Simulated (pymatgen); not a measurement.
# Which form of TiAl?

TiAl is shown here in two structures: cubic Pm3̄m with a = 3.179 Å, and hexagonal P6̄m2 with a = 2.867 Å and c = 4.678 Å; both cells were computed by DFT. Both patterns are computed, not measured: kinematic X-ray intensities for Cu Kα₁ radiation (1.5406 Å) from 0° to 80°, with the atoms at rest and neutral spherical atoms. Lines under 2 % of the strongest are left out.

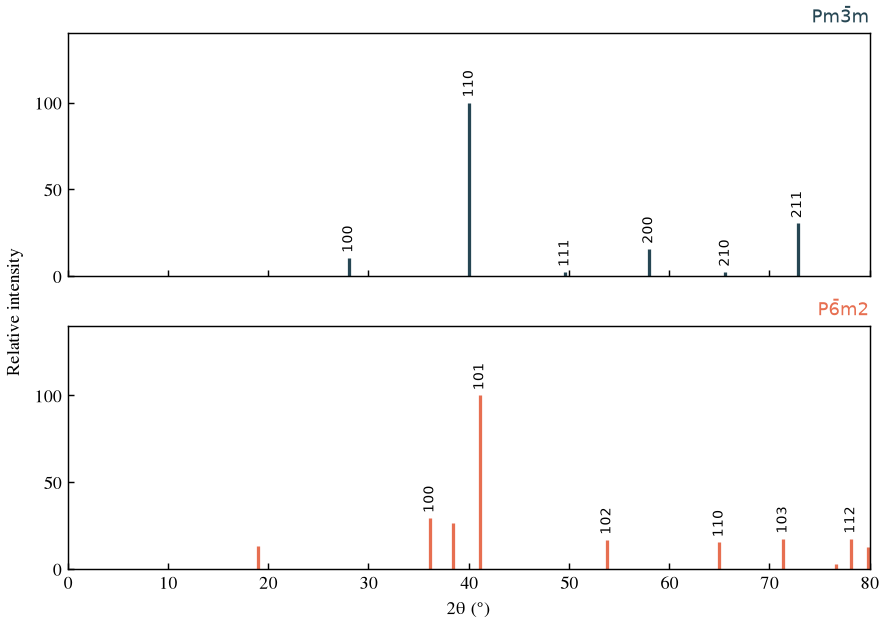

A line at 40.08° (100 %) points to Pm3̄m: P6̄m2 has none within 0.6° of it. A line at 41.12° (100 %) points to P6̄m2: Pm3̄m has none within 0.6° of it. The Pm3̄m form takes 16.1 Å³ an atom, the P6̄m2 form 16.7 Å³. The simulation doesn't tell which of the two is stable.

Measured cost of the runs behind these results (pymatgen, X-ray powder pattern, TiAl): 2 runs, 1.4 s each, on 1 thread of Arm Neoverse V1, shared host.
